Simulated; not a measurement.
# GaP (F-43m) under uniaxial strain along [001], part 3 of 3

Wanted: the shifts of the zone-centre modes of GaP (F-43m) with strain.

DFT PBE, scalar-relativistic, plane waves, PAW; PAW set soft_1.

So far, gap on the k-mesh (eV): step 2 (bringing the structure to rest) 1.58; step 3 (tight relaxation) 1.58; step 4 (modes at rest) 1.58; step 5 (relaxation of a member: uniaxial strain of +4 % along [001]) 1.32; step 6 (modes of this member: uniaxial strain of +4 % along [001]) 1.32.

**7. Relaxation of a member: uniaxial strain of -4 % along [001]**

The cell takes a uniaxial strain of -4 % along [001]. The strained length and the angles are held, while the rest of the cell and the atoms relax.

input.yaml reads:

```yaml
crystal:
  lattice:
    - [0.0, 2.779120848, 2.643129538]
    - [2.779120848, 0.0, 2.643129538]
    - [2.779120848, 2.779120848, 0.0]
  atoms:
    - { symbol: P, position: [0.75, 0.75, 0.75] }
    - { symbol: Ga, position: [0.0, 0.0, 0.0] }
  conventional_axes: [[-1, 1, 1], [1, -1, 1], [1, 1, -1]]
kpoints:
  mp_grid: { grid: [12, 12, 12] }
hamiltonian:
  xc: pbe
  pseudopotentials: { kind: paw, paw: { folder: soft_1 } }
scf:
  occupations: { method: fixed }
output:
  forces: true
  stress: true
  eigenvalues: true
relax:
  adjacent_minimum: "off"
  f_tol: 0.001
  max_steps: 60
  cell: { stress_tol: 0.01, fix: [c, angles] }
```

The run is started by

```
dft run input.yaml --threads 4 --pin off --max-ram 10240MiB --backend cpu --events-out ev --progress --plain --runs-dir out
```

Numbers of over 12 decimals in the logs are rounded to 6 here.

Output:

```text
[...]
Crystal: 2 atoms, lattice volume = 40.828 Å³
Basis set: ecut = 420 eV, 821 PW (Γ), exchange–correlation on 54×54×54 points (8 copies of the dense FFT grid, shifted against one another)
Bands: 13, of which v1, the nominal top of the filled ones, is band 9 counted from 1 (8 counted from 0)
Symmetry: 8 space group operations
[...]
k-points: 163 of 1728 (time reversal used)
[...]
k-point 162: bands = [... 5 lower, -2.4445, 0.4383, 4.0205, 4.0205, 8.3432, 8.3888, 17.3257, 17.3257]
--- Relaxed structure (3 steps of the walk, 3 accepted, 1 SCFs on fresh bases) ---
[...]
cell:  # Å, volume = 41.0995 Å³
    - [0, 2.788331, 2.643129538]
    - [2.788331, 0, 2.643129538]
    - [2.788331, 2.788331, 0]
  atoms:
    - { symbol: P, position: [0.75, 0.75, 0.750000] }
    - { symbol: Ga, position: [0, 0, 0] }
[key lines of the parts left out:]
SCF converged after 6 iterations
Free energy (F): -4539.545763 eV
Fermi energy:    7.062788 eV
P = ⅓ Tr σ = 1.1800 GPa (11.800 kbar)
```

Elapsed: 9.3 s, on 4 threads of Arm Neoverse V1, shared host; peak memory 0.43 GiB.

The steps of the relaxation:

```tsv
step	energy less that of the first step (eV)	largest force component (eV/Å)	pressure (GPa)	volume (Å³)
1	0.0000	0.0000	1.74	40.83
2	-0.0004	0.0000	1.35	41.02
3	-0.0005	0.0000	1.18	41.10
4*	-0.0005	0.0000	1.18	41.10
```

Relaxation steps marked * repeat the geometry before them on a plane-wave basis chosen anew for their cell, so energy and pressure can jump there.

The run keeps the 8 symmetry operations that it works with, so distortions that break them were not tested.

```tsv
conventional cell, symmetrised	before	after	change
a (Å)	3.930	3.943	+0.3 %
b (Å)	3.930	3.943	+0.3 %
c (Å)	5.286	5.286	-0.0 %
volume (Å³/atom)	20.41	20.55	+0.7 %
```

Final coordinates:

```xyz
2
Lattice="0.0000 2.7883 2.6431 2.7883 0.0000 2.6431 2.7883 2.7883 0.0000" Properties=species:S:1:pos:R:3 pbc="T T T"
P     4.1825    4.1825    3.9647
Ga    0.0000    0.0000    0.0000
```

This step gave:

```
pressure          : 1.180 GPa
gap on the k-mesh : 1.128 eV
volume per atom   : 20.55 Å³
```

The forces vanish by symmetry.

Between step 5 and this run (strain -4 %) the value for the gap on the k-mesh moves from 1.32 eV to 1.13 eV.

**8. Zone-centre modes of the member: uniaxial strain of -4 % along [001]**

The zone-centre modes follow for uniaxial strain of -4 % along [001], with the response to a field.

input.yaml, the sections that differ from step 7:

```yaml
crystal:
  lattice:
    - [0.0, 2.7883305475, 2.643129538]
    - [2.7883305475, 0.0, 2.643129538]
    - [2.7883305475, 2.7883305475, 0.0]
  atoms:
    - { symbol: P, position: [0.75, 0.75, 0.75] }
    - { symbol: Ga, position: [0.0, 0.0, 0.0] }
output:
  eigenvalues: true
phonons:
  method: dfpt
  dielectric: true
  rigid_motions: translations
# kpoints, hamiltonian, scf: as in step 7
# relax: removed
```

Output:

```text
[...]
Crystal: 2 atoms, lattice volume = 41.100 Å³
Basis set: ecut = 420 eV, 821 PW (Γ), exchange–correlation on 54×54×54 points (8 copies of the dense FFT grid, shifted against one another)
Bands: 13, of which v1, the nominal top of the filled ones, is band 9 counted from 1 (8 counted from 0)
Symmetry: 8 space group operations
k-points: 868 of 1728 (irreducible under 1 space group operation, time reversal used)
[...]
optical modes at Γ + LO–TO along q̂ = [1.0000, 0.0000, 0.0000]:
      ω (cm⁻¹)  modes    IR ((D/Å)²/amu)
[...]
optical modes at Γ + LO–TO along q̂ = [0.0000, 1.0000, 0.0000]:
      ω (cm⁻¹)  modes    IR ((D/Å)²/amu)
[...]
350.49      1             5.5061
        386.56      1             5.5061
  optical modes at Γ + LO–TO along q̂ = [0.0000, 0.0000, 1.0000]:
      ω (cm⁻¹)  modes    IR ((D/Å)²/amu)
        350.49      2            11.0121
        379.05      1             4.3869
[key lines of the parts left out:]
SCF converged after 8 iterations
Free energy (F): -4539.545763 eV
Fermi energy:    7.062786 eV
```

Run time: 1.9 min. Hardware: 4 threads; peak memory 1.8 GiB; 7.4 min of CPU time.

This step gave:

```
sum-rule residual before enforcement                    : 8.74e-5 eV/Å²
miss of the charge sum rule                             : 3.53e-4 e
estimated error of the dielectric tensor                : 0.03324
estimated error of the Born charges                     : 0.01373 e
highest optical mode at the zone centre (no LO-TO term) : 350.5 cm⁻¹
lowest optical zone-centre mode                         : 348.5 cm⁻¹
mean high-frequency dielectric constant                 : 10.58
largest Born charge (third of the trace)                : -2.181 e
mean static dielectric constant                         : 12.76
top of the zone-centre spectrum with the field          : 386.6 cm⁻¹
```

Without the LO-TO term. Patterns of degenerate modes are one choice out of their space. Modes at Γ, with each element's share of the kinetic energy:

```tsv
mode	frequency (cm⁻¹)	symmetry	P %	Ga %
1	0.0	acoustic	31	69
2	0.0	acoustic	31	69
3	0.0	acoustic	31	69
4	348.5	B2	69	31
5	350.5	E	69	31
6	350.5	E	69	31
```

Transverse modes. Lines of the infrared spectrum (strongest = 100):

```tsv
position (cm⁻¹)	label	relative intensity
348	B2	40
350	E	100
```

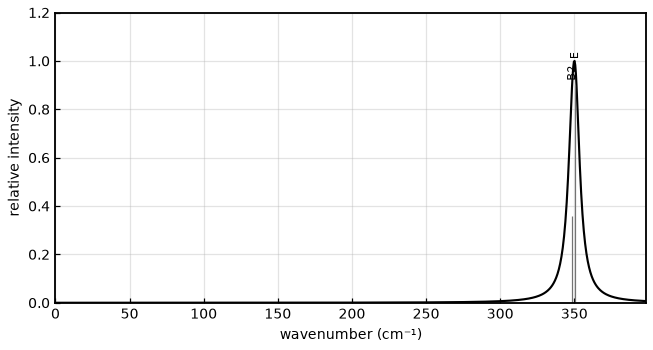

The infrared spectrum, broadened with Lorentzians of width 8 cm⁻¹; bars mark the lines.

Without the LO-TO term the lowest optical mode is real, 349 cm⁻¹, and the highest lies at 350.5 cm⁻¹.

The log warns of the k mesh: “the force constants stand on the 12×12×12 k-mesh, whose period is 12.47 times the interband length at k = (0.0000, 0.0000, 0.0000), direct gap 1.503 eV, under 14: take them and everything formed from them as unconverged”. So the frequencies of this run count as unconverged too.

**9. All members side by side**

The members are set side by side, also those not shown above.

Stress is positive in compression; energies are extrapolated to zero smearing, and E0 is that at rest; the axis is the direction of the strain; the edges not held and the atoms are relaxed in each cell. State of the crystal along the series:

```tsv
strain (%)	stress along the axis (GPa)	free strain along [100] (%)	free strain along [010] (%)	E - E0 (meV/atom)	gap on mesh (eV)	ε∞ along the axis	ε∞ across the axis, mean	ε0 along the axis	ε0 across the axis, mean	largest Born charge in size, a third of the trace (e)	top mode with the field, highest of q along x, y and z (cm⁻¹)
-4	3.534	1.274	1.274	9.588	1.128	10.26	10.75	12.13	13.07	2.181	386.6
-3	2.701	0.9393	0.9393	5.434	1.257	10.33	10.69	12.28	12.99	2.183	384.9
-2	1.833	0.6158	0.6158	2.432	1.386	10.41	10.65	12.45	12.92	2.186	383.1
-1	0.9329	0.3035	0.3035	0.6138	1.515	10.51	10.63	12.64	12.88	2.19	381.2
0	0.006546	0	0	0	1.578	10.62	10.62	12.85	12.85	2.196	379.1
1	-0.9515	-0.2866	-0.2866	0.613	1.519	10.74	10.63	13.08	12.85	2.204	378.4
2	-1.929	-0.5646	-0.5646	2.47	1.456	10.88	10.65	13.34	12.87	2.213	377.6
3	-2.925	-0.8311	-0.8311	5.587	1.389	11.03	10.69	13.62	12.91	2.223	376.4
4	-3.937	-1.086	-1.086	9.97	1.318	11.19	10.75	13.92	12.97	2.234	375
```

Without the LO-TO term; optical modes are counted from below at rest and tracked from member to member by their patterns, and modes that stay within 0.3 cm⁻¹ of each other stand once; labels, where given, are those at rest; the edges not held and the atoms are relaxed in each cell. Optical modes along the series:

```tsv
strain (%)	optical mode 1 T2, doublet (cm⁻¹)	optical mode 2 T2, singlet (cm⁻¹)
-4	350.5	348.5
-3	349.3	348
-2	347.9	347.1
-1	346.3	346
0	344.6	344.6
1	342.7	342.9
2	340.6	341
3	338.4	338.8
4	336.1	336.2
```

Value and slope at zero strain of a cubic (a lower polynomial where under five rows exist) through the rows within 2 % of rest. Slopes at rest:

```tsv
mode	frequency (cm⁻¹)	shift per percent of strain (cm⁻¹)	shift per GPa of compressive stress (cm⁻¹)
optical mode 1 T2, doublet	344.6	-1.83	1.94
optical mode 2 T2, singlet	344.6	-1.54	1.63
```

**10. Results**

- members: 9
- highest optical mode at the zone centre (no LO-TO term), at rest: 344.6 cm⁻¹
- Young’s modulus along [001]: 94.3 GPa
- optical mode 1 T2, doublet, shift per percent: -1.83 cm⁻¹
- optical mode 2 T2, singlet, shift per percent: -1.54 cm⁻¹

In words: The stress changes by 0.94 GPa for each percent, a Young’s modulus of 94 GPa along [001]. For each percent the free edge responds with -0.30 %. The strain lowers the symmetry: the level at 344.6 cm⁻¹ splits, into 350.5 and 348.5 cm⁻¹ at -4 %. The fastest shift in the table of slopes is -1.8 cm⁻¹ for each percent (optical mode 1 T2, doublet), or 1.9 cm⁻¹ for each GPa of compressive stress. For small strain, the measured shift of a line that Raman or infrared light can see, divided by its slope, estimates the stress, if the state of stress is of this kind. For infrared-active modes these slopes hold for the transverse lines; longitudinal ones carry the field and shift otherwise. With the field response the log warns that the k mesh is coarse for the force constants too, so the frequencies are to be taken as unconverged. These are harmonic frequencies at zero temperature: anharmonic shifts, linewidths and thermal expansion are left out. Only the zone centre was solved, so an instability at another wavevector cannot show here.

[Logs are printed without paths, hosts, clocks, repeated set-up lines and the standing remarks that a program may print on its own settings, such as how far it seeks lower states.]

[Hosts, paths, dates, database ids (printed as entryN), source tags and the programs' standing remarks are cut or masked in the printed files.]
